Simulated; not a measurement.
# Which axis? Three views of Na₂SnF₆

Na₂SnF₆ in the tetragonal space group P4₂/mnm; a = 5.168 Å and c = 10.282 Å. This is the relaxed structure, by PBE.

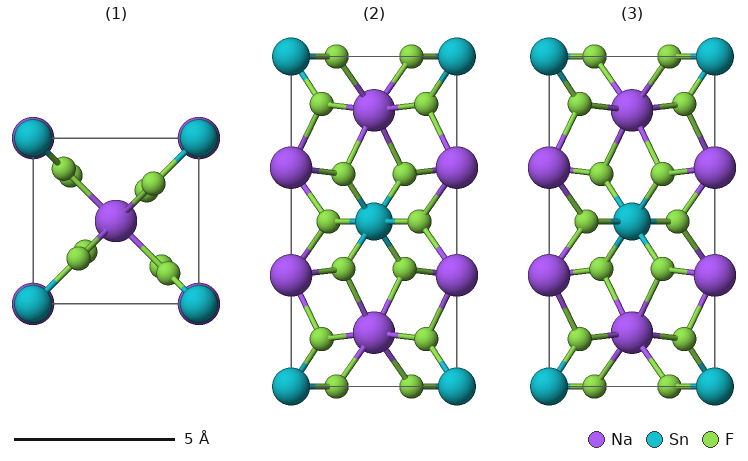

**Which panel looks down c?** Panel (1). Down c the outline of a tetragonal cell is a square, 5.17 Å on a side. The other two show rectangles of 5.17 by 10.28 Å.

Atoms that lie behind one another merge in such a view: the 33 balls drawn show at 25 places down a, 25 places down b and 13 places down c.

The structure is taken as given: this run doesn't tell whether it is the form that the compound takes at room conditions.

Run time: 2.7 min on 1 thread of AMD EPYC 7R32 (Zen 2), shared host (cell relaxation, PBE, Na2SnF6, 18 atoms, k-mesh 6×6×3, cutoff 420 eV).
